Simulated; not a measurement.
**Run report: CH6FSSi (charge −1), geometry relaxation (part 1 of 2)**

CH6FSSi, charge −1, computed with RKS PBE0-D4/def2-TZVPD.

The geometry is a transition state displaced along its imaginary mode. The reaction was set up to form C2–S4 and to break F1–C2 (atoms counted from 1 in the order of the input); sticks are drawn by distance alone. Figures and captions count atoms from 1; the log counts them from 0 in places.

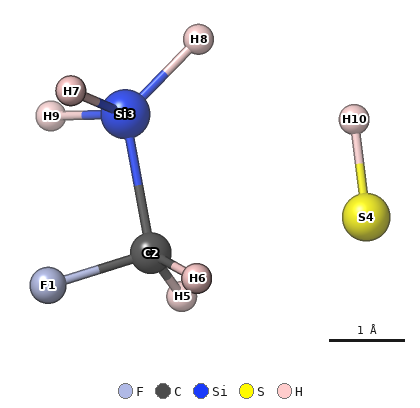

The input geometry (ball-and-stick view, seen on its broad side; atoms are numbered from 1 in the order of the input).

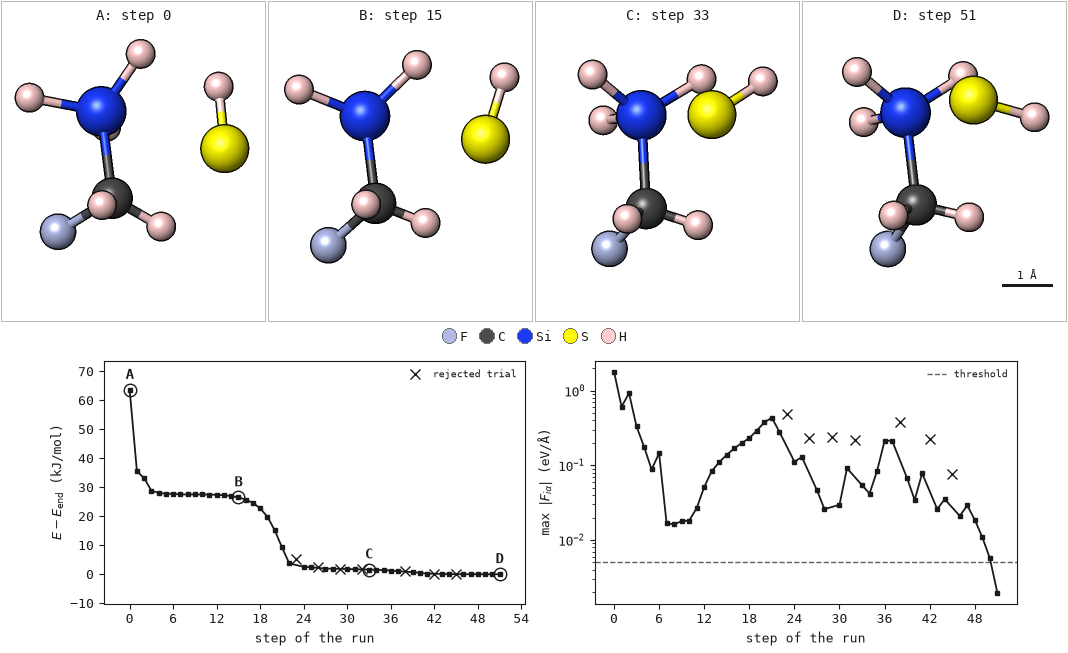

Frames of the relaxation (ball-and-stick view, seen at a tilt) above the curves, on which the letters mark them (the first geometry is step 0 here and step 1 in the log).

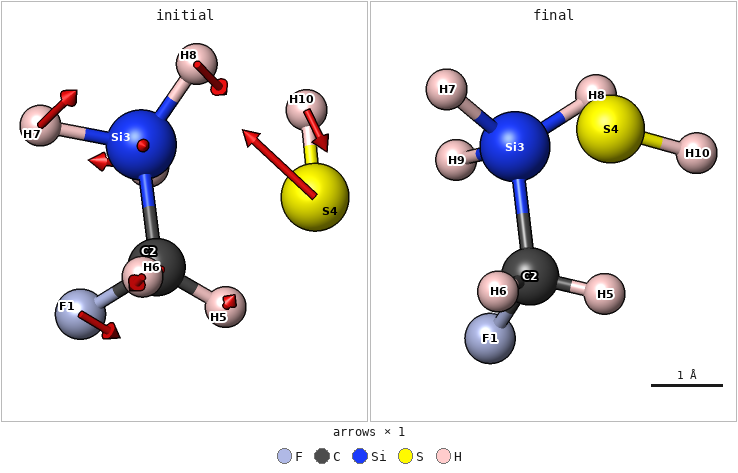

Before (left) and after (right) the relaxation, at one scale (ball-and-stick view, seen at a tilt). The red arrows give the displacements, at true length. The largest move after the best rigid fit is that of S4, 1.43 Å. Largest moves by element: S 1.43 Å, H 0.99 Å, F 0.77 Å, C 0.21 Å, Si 0.20 Å. Distances before and after: C2–H5 1.160 → 1.093 Å, Si3–H8 1.431 → 1.492 Å, F1–C2 1.465 → 1.416 Å, Si3–H9 1.499 → 1.541 Å. Among the angles that change: C2–Si3–H7 101.3° → 119.0°, F1–C2–Si3 97.9° → 114.2°, H8–Si3–H9 109.8° → 98.6°. After 51 geometry steps the energy has fallen by 63.6 kJ/mol. Largest force component: 1.8 eV/Å at the start, 0.002 eV/Å at the end. The line search rejected the trial steps at points 23, 26, 29, 32, 38, 42, 45 (counted from 0) and went back. (Atoms are counted from 1 in the order of the input.)

The input and output of the run follow.

## Input
```yaml
crystal:
  periodic: [false, false, false]
  atoms:
    - {symbol: F, position_ang: [-0.687724, -1.467095, -1.541206]}
    - {symbol: C, position_ang: [-0.717854, -0.676756, -0.308441]}
    - {symbol: Si, position_ang: [0.939247, 0.248387, -0.548751]}
    - {symbol: S, position_ang: [-1.138968, 0.742593, 2.258785]}
    - {symbol: H, position_ang: [-0.799007, -1.413300, 0.583704]}
    - {symbol: H, position_ang: [-1.696906, -0.062634, -0.316427]}
    - {symbol: H, position_ang: [0.731783, 0.875149, -1.891011]}
    - {symbol: H, position_ang: [1.502202, 1.206717, 0.352312]}
    - {symbol: H, position_ang: [1.885009, -0.900719, -0.724170]}
    - {symbol: H, position_ang: [-0.017883, 1.447657, 2.135306]}
basis:
  gaussian: {orbitals: def2-TZVPD}
total_charge: -1
hamiltonian: {xc: pbe0, dispersion: d4}
relax: {f_tol: 0.005, max_steps: 200}
```

Run as:
```bash
dft run in.yaml --threads 8 --pin off --events-out ev --progress --plain --max-ram 19148MiB
```

## Log
```
Functional definition: PBE0
  name "PBE0"
  cite "Adamo & Barone, J. Chem. Phys. 110, 6158 (1999) doi:10.1063/1.478522"
  cite "Perdew, Burke & Ernzerhof, Phys. Rev. Lett. 77, 3865 (1996) doi:10.1103/PhysRevLett.77.3865"
  parent pbe
  parameter a = 0.25
  parameter kappa = 0.804
  parameter beta = 0.06672455060314922
  exchange = (1 - a)*pbe_x(kappa = kappa, mu = beta*pi^2/3) + a*exact_x
  correlation = pbe_c(beta = beta)
1288 factors; their error is unknown
mean field evaluation 1: about -22554.0624 eV, gradient 2.9e1 eV
mean field evaluation 2: about -22551.9764 eV, gradient 4.5e1 eV
mean field evaluation 4: about -22556.1177 eV, gradient 1.7e0 eV
mean field evaluation 8: about -22556.1272 eV, gradient 3.2e-2 eV
mean field evaluation 16: about -22556.1577 eV, gradient 1.2e-4 eV
mean field -22556.15773931 eV, -828.9235078067 hartree, gradient 1.1e-5 eV, S^2 0.000000; 0 other end points of the search recorded, 0 dependent functions left out
the calculation of the forces begins
reference -22556.15778933 eV, -828.9235096452 hartree; 26, 26 occupied and 194, 194 virtual orbitals, 1288 factors
relax step   1: F+E_penalty+E_count = -22556.34682127 eV  Δ(F+E_penalty+E_count) = +0.000e0 eV  max|allowed force component| = 1.808e0 eV/Å  Δτ_max = 0.0000 Å  (29 SCF iters, accepted)
these checks for a lower state are left out or cut short: starts, cluster_reference, orbital_swaps, neighbouring_geometries, increment
1288 factors; their error is unknown
mean field -22556.45584896 eV, -828.9344631344 hartree, gradient 1.1e-5 eV, S^2 0.000000; 0 other end points of the search recorded, 0 dependent functions left out
[... from here on the field's lines of each further geometry are left out, up to the last ...]
relax step   2: F+E_penalty+E_count = -22556.63761951 eV  Δ(F+E_penalty+E_count) = -2.908e-1 eV  max|allowed force component| = 6.121e-1 eV/Å  Δτ_max = 0.1950 Å  (32 SCF iters, accepted)
relax step   3: F+E_penalty+E_count = -22556.66218834 eV  Δ(F+E_penalty+E_count) = -2.457e-2 eV  max|allowed force component| = 9.229e-1 eV/Å  Δτ_max = 0.1919 Å  (37 SCF iters, accepted)
relax step   4: F+E_penalty+E_count = -22556.70749896 eV  Δ(F+E_penalty+E_count) = -4.531e-2 eV  max|allowed force component| = 3.325e-1 eV/Å  Δτ_max = 0.0944 Å  (33 SCF iters, accepted)
relax step   5: F+E_penalty+E_count = -22556.71477513 eV  Δ(F+E_penalty+E_count) = -7.276e-3 eV  max|allowed force component| = 1.775e-1 eV/Å  Δτ_max = 0.1085 Å  (30 SCF iters, accepted)
relax step   6: F+E_penalty+E_count = -22556.71786672 eV  Δ(F+E_penalty+E_count) = -3.092e-3 eV  max|allowed force component| = 8.815e-2 eV/Å  Δτ_max = 0.1023 Å  (32 SCF iters, accepted)
relax step   7: F+E_penalty+E_count = -22556.71820787 eV  Δ(F+E_penalty+E_count) = -3.411e-4 eV  max|allowed force component| = 1.449e-1 eV/Å  Δτ_max = 0.1119 Å  (31 SCF iters, accepted)
relax step   8: F+E_penalty+E_count = -22556.72040892 eV  Δ(F+E_penalty+E_count) = -2.201e-3 eV  max|allowed force component| = 1.666e-2 eV/Å  Δτ_max = 0.0491 Å  (32 SCF iters, accepted)
relax step   9: F+E_penalty+E_count = -22556.72047628 eV  Δ(F+E_penalty+E_count) = -6.735e-5 eV  max|allowed force component| = 1.628e-2 eV/Å  Δτ_max = 0.0094 Å  (33 SCF iters, accepted)
relax step  10: F+E_penalty+E_count = -22556.72054154 eV  Δ(F+E_penalty+E_count) = -6.526e-5 eV  max|allowed force component| = 1.785e-2 eV/Å  Δτ_max = 0.0126 Å  (31 SCF iters, accepted)
relax step  11: F+E_penalty+E_count = -22556.72066613 eV  Δ(F+E_penalty+E_count) = -1.246e-4 eV  max|allowed force component| = 1.820e-2 eV/Å  Δτ_max = 0.0156 Å  (32 SCF iters, accepted)
relax step  12: F+E_penalty+E_count = -22556.72098091 eV  Δ(F+E_penalty+E_count) = -3.148e-4 eV  max|allowed force component| = 2.670e-2 eV/Å  Δτ_max = 0.0250 Å  (31 SCF iters, accepted)
relax step  13: F+E_penalty+E_count = -22556.72174674 eV  Δ(F+E_penalty+E_count) = -7.658e-4 eV  max|allowed force component| = 5.125e-2 eV/Å  Δτ_max = 0.0376 Å  (31 SCF iters, accepted)
relax step  14: F+E_penalty+E_count = -22556.72334505 eV  Δ(F+E_penalty+E_count) = -1.598e-3 eV  max|allowed force component| = 8.356e-2 eV/Å  Δτ_max = 0.0474 Å  (30 SCF iters, accepted)
relax step  15: F+E_penalty+E_count = -22556.72625644 eV  Δ(F+E_penalty+E_count) = -2.911e-3 eV  max|allowed force component| = 1.106e-1 eV/Å  Δτ_max = 0.0540 Å  (31 SCF iters, accepted)
relax step  16: F+E_penalty+E_count = -22556.73106846 eV  Δ(F+E_penalty+E_count) = -4.812e-3 eV  max|allowed force component| = 1.385e-1 eV/Å  Δτ_max = 0.0620 Å  (30 SCF iters, accepted)
relax step  17: F+E_penalty+E_count = -22556.73872021 eV  Δ(F+E_penalty+E_count) = -7.652e-3 eV  max|allowed force component| = 1.688e-1 eV/Å  Δτ_max = 0.0732 Å  (31 SCF iters, accepted)
relax step  18: F+E_penalty+E_count = -22556.75079555 eV  Δ(F+E_penalty+E_count) = -1.208e-2 eV  max|allowed force component| = 1.992e-1 eV/Å  Δτ_max = 0.0874 Å  (31 SCF iters, accepted)
relax step  19: F+E_penalty+E_count = -22556.77000395 eV  Δ(F+E_penalty+E_count) = -1.921e-2 eV  max|allowed force component| = 2.321e-1 eV/Å  Δτ_max = 0.1050 Å  (31 SCF iters, accepted)
relax step  20: F+E_penalty+E_count = -22556.80077918 eV  Δ(F+E_penalty+E_count) = -3.078e-2 eV  max|allowed force component| = 2.924e-1 eV/Å  Δτ_max = 0.1262 Å  (32 SCF iters, accepted)
relax step  21: F+E_penalty+E_count = -22556.84859767 eV  Δ(F+E_penalty+E_count) = -4.782e-2 eV  max|allowed force component| = 3.785e-1 eV/Å  Δτ_max = 0.1496 Å  (31 SCF iters, accepted)
relax step  22: F+E_penalty+E_count = -22556.90955343 eV  Δ(F+E_penalty+E_count) = -6.096e-2 eV  max|allowed force component| = 4.343e-1 eV/Å  Δτ_max = 0.1676 Å  (31 SCF iters, accepted)
relax step  23: F+E_penalty+E_count = -22556.96698004 eV  Δ(F+E_penalty+E_count) = -5.743e-2 eV  max|allowed force component| = 2.822e-1 eV/Å  Δτ_max = 0.1949 Å  (31 SCF iters, accepted)
relax step  24: F+E_penalty+E_count = -22556.95075897 eV  Δ(F+E_penalty+E_count) = +1.622e-2 eV  max|allowed force component| = 4.953e-1 eV/Å  Δτ_max = 0.1380 Å  (31 SCF iters, rejected (line search))
relax step  25: F+E_penalty+E_count = -22556.97944603 eV  Δ(F+E_penalty+E_count) = -1.247e-2 eV  max|allowed force component| = 1.122e-1 eV/Å  Δτ_max = 0.0680 Å  (30 SCF iters, accepted)
relax step  26: F+E_penalty+E_count = -22556.98085438 eV  Δ(F+E_penalty+E_count) = -1.408e-3 eV  max|allowed force component| = 1.290e-1 eV/Å  Δτ_max = 0.0905 Å  (31 SCF iters, accepted)
relax step  27: F+E_penalty+E_count = -22556.97846188 eV  Δ(F+E_penalty+E_count) = +2.393e-3 eV  max|allowed force component| = 2.342e-1 eV/Å  Δτ_max = 0.1500 Å  (31 SCF iters, rejected (line search))
relax step  28: F+E_penalty+E_count = -22556.98540910 eV  Δ(F+E_penalty+E_count) = -4.555e-3 eV  max|allowed force component| = 4.651e-2 eV/Å  Δτ_max = 0.0750 Å  (30 SCF iters, accepted)
relax step  29: F+E_penalty+E_count = -22556.98627855 eV  Δ(F+E_penalty+E_count) = -8.695e-4 eV  max|allowed force component| = 2.590e-2 eV/Å  Δτ_max = 0.0551 Å  (30 SCF iters, accepted)
relax step  30: F+E_penalty+E_count = -22556.98604728 eV  Δ(F+E_penalty+E_count) = +2.313e-4 eV  max|allowed force component| = 2.365e-1 eV/Å  Δτ_max = 0.1097 Å  (31 SCF iters, rejected (line search))
relax step  31: F+E_penalty+E_count = -22556.98715363 eV  Δ(F+E_penalty+E_count) = -8.751e-4 eV  max|allowed force component| = 2.966e-2 eV/Å  Δτ_max = 0.0549 Å  (31 SCF iters, accepted)
relax step  32: F+E_penalty+E_count = -22556.98799338 eV  Δ(F+E_penalty+E_count) = -8.398e-4 eV  max|allowed force component| = 9.146e-2 eV/Å  Δτ_max = 0.0550 Å  (31 SCF iters, accepted)
relax step  33: F+E_penalty+E_count = -22556.98787047 eV  Δ(F+E_penalty+E_count) = +1.229e-4 eV  max|allowed force component| = 2.217e-1 eV/Å  Δτ_max = 0.0823 Å  (32 SCF iters, rejected (line search))
relax step  34: F+E_penalty+E_count = -22556.98909820 eV  Δ(F+E_penalty+E_count) = -1.105e-3 eV  max|allowed force component| = 5.422e-2 eV/Å  Δτ_max = 0.0411 Å  (31 SCF iters, accepted)
relax step  35: F+E_penalty+E_count = -22556.99011801 eV  Δ(F+E_penalty+E_count) = -1.020e-3 eV  max|allowed force component| = 4.188e-2 eV/Å  Δτ_max = 0.0416 Å  (32 SCF iters, accepted)
relax step  36: F+E_penalty+E_count = -22556.99149665 eV  Δ(F+E_penalty+E_count) = -1.379e-3 eV  max|allowed force component| = 8.420e-2 eV/Å  Δτ_max = 0.0632 Å  (31 SCF iters, accepted)
relax step  37: F+E_penalty+E_count = -22556.99273406 eV  Δ(F+E_penalty+E_count) = -1.237e-3 eV  max|allowed force component| = 2.132e-1 eV/Å  Δτ_max = 0.0926 Å  (32 SCF iters, accepted)
relax step  38: F+E_penalty+E_count = -22556.99489838 eV  Δ(F+E_penalty+E_count) = -2.164e-3 eV  max|allowed force component| = 2.148e-1 eV/Å  Δτ_max = 0.0907 Å  (31 SCF iters, accepted)
relax step  39: F+E_penalty+E_count = -22556.99431091 eV  Δ(F+E_penalty+E_count) = +5.875e-4 eV  max|allowed force component| = 3.796e-1 eV/Å  Δτ_max = 0.1350 Å  (32 SCF iters, rejected (line search))
relax step  40: F+E_penalty+E_count = -22556.99851856 eV  Δ(F+E_penalty+E_count) = -3.620e-3 eV  max|allowed force component| = 6.708e-2 eV/Å  Δτ_max = 0.0675 Å  (30 SCF iters, accepted)
relax step  41: F+E_penalty+E_count = -22557.00071602 eV  Δ(F+E_penalty+E_count) = -2.197e-3 eV  max|allowed force component| = 3.440e-2 eV/Å  Δτ_max = 0.0709 Å  (31 SCF iters, accepted)
relax step  42: F+E_penalty+E_count = -22557.00361376 eV  Δ(F+E_penalty+E_count) = -2.898e-3 eV  max|allowed force component| = 7.815e-2 eV/Å  Δτ_max = 0.1500 Å  (30 SCF iters, accepted)
relax step  43: F+E_penalty+E_count = -22557.00358062 eV  Δ(F+E_penalty+E_count) = +3.314e-5 eV  max|allowed force component| = 2.289e-1 eV/Å  Δτ_max = 0.0750 Å  (31 SCF iters, rejected (line search))
relax step  44: F+E_penalty+E_count = -22557.00472191 eV  Δ(F+E_penalty+E_count) = -1.108e-3 eV  max|allowed force component| = 2.600e-2 eV/Å  Δτ_max = 0.0375 Å  (31 SCF iters, accepted)
relax step  45: F+E_penalty+E_count = -22557.00551868 eV  Δ(F+E_penalty+E_count) = -7.968e-4 eV  max|allowed force component| = 3.518e-2 eV/Å  Δτ_max = 0.0662 Å  (31 SCF iters, accepted)
relax step  46: F+E_penalty+E_count = -22557.00522511 eV  Δ(F+E_penalty+E_count) = +2.936e-4 eV  max|allowed force component| = 7.553e-2 eV/Å  Δτ_max = 0.0608 Å  (31 SCF iters, rejected (line search))
```

Timing: the PBE0-D4/def2-TZVPD run behind this (10 atoms in its input) took 61 s (wall time) on 8 threads of Intel Xeon 6975P-C. The host was shared, so the time is rough. The program was a development build.
